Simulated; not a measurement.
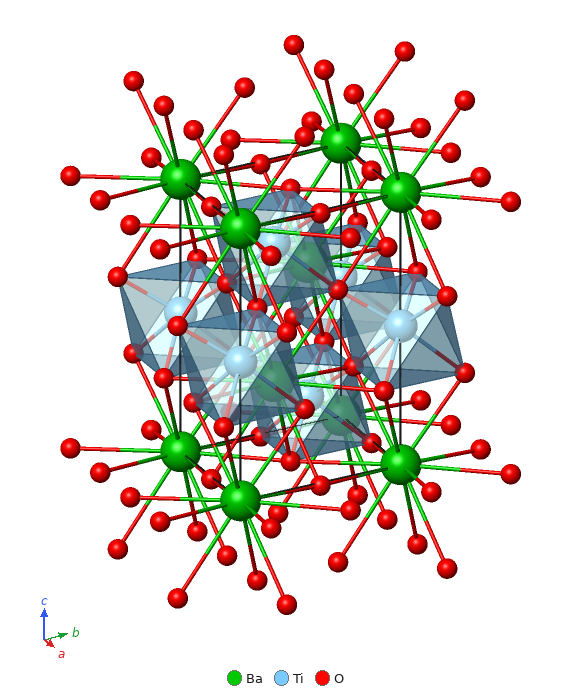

Shown here is a polyhedral view of the crystal, taken slightly off an axis. The conventional unit cell is drawn as a box. Some neighbours outside the box are added.

BaTiO3, space group R3m (No. 160), a = 5.61 Å, b = 5.61 Å, c = 6.89 Å, α = 90.00°, β = 90.00°, γ = 120.00°.

All computed values are from DFT PBE, scalar-relativistic, plane waves, PAW. Settings: plane-wave cutoff 420 eV, k-points about 0.26 Å⁻¹ apart, Gaussian smearing of 0.02 eV, no spin polarisation.

Question: Metal, semiconductor or insulator?

Answer: A semiconductor at this level, with a gap of 2.22 eV.

Question: Which way would the volume go on relaxing?

Answer: The computed pressure is 8.0 GPa (compressed: it would expand).

The model was built from a structure listed in the Materials Project. Earlier steps of the study, as a rule a relaxation of our own, may have changed the cell and positions, so they can lie some per cent off the listed ones. A calculation with the program used it as input.

At this level of theory the run's own cell isn't at rest (compressed, at 8 GPa), so its distances can differ from those at equilibrium, the more so the softer the solid.

The run behind this (5 atoms in its input) took 24 s of wall time on one thread of Arm Neoverse V1, with a peak memory of 0.37 GiB. Command: `dft run input.yaml --threads 1 --pin off --max-ram 2560MiB --backend cpu --events-out ev --progress --plain --runs-dir out`. The host was shared with other jobs. The program was a development build.
